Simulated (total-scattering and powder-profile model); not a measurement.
# Lines and peaks in the powder pattern of Li₂FeSiO₄

Li₂FeSiO₄ in the monoclinic space group P2₁, a = 8.325 Å, b = 5.105 Å, c = 8.347 Å and β = 99.1° (computed by DFT). The scan is simulated, not measured: kinematic lines for Mo Kα₁ and Kα₂ radiation, an instrument's peak width, a microstrain of 0.1 %, a background and counting noise.

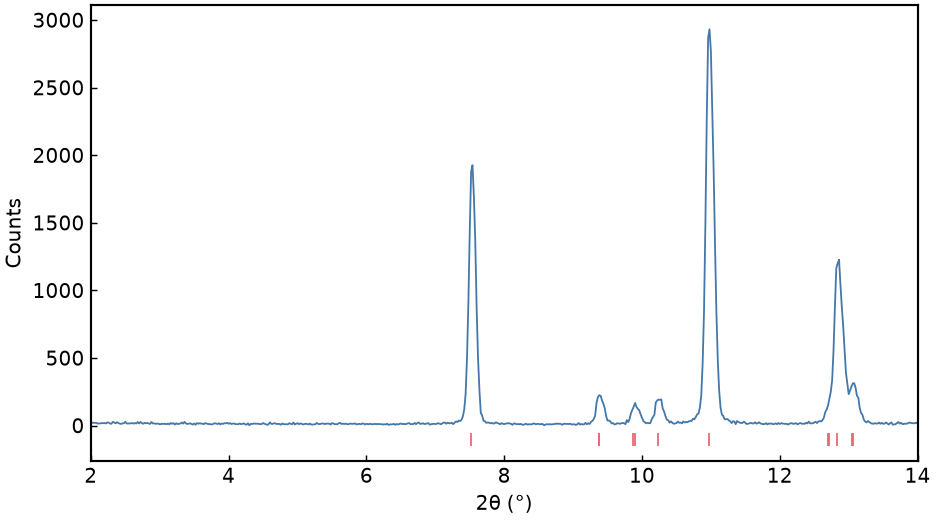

The ticks mark the lines that reach 0.4 % of the strongest. Of the seven that reach 3 % of the strongest, six form maxima of their own and one merges with a neighbour. The highest peak, at 10.98°, is (111) with d = 3.712 Å. Kα₂ sets a second peak of half the height beside each line, 0.08° higher for (202̄) at 12.8°, where a line is 0.10° wide, so that the two merge.
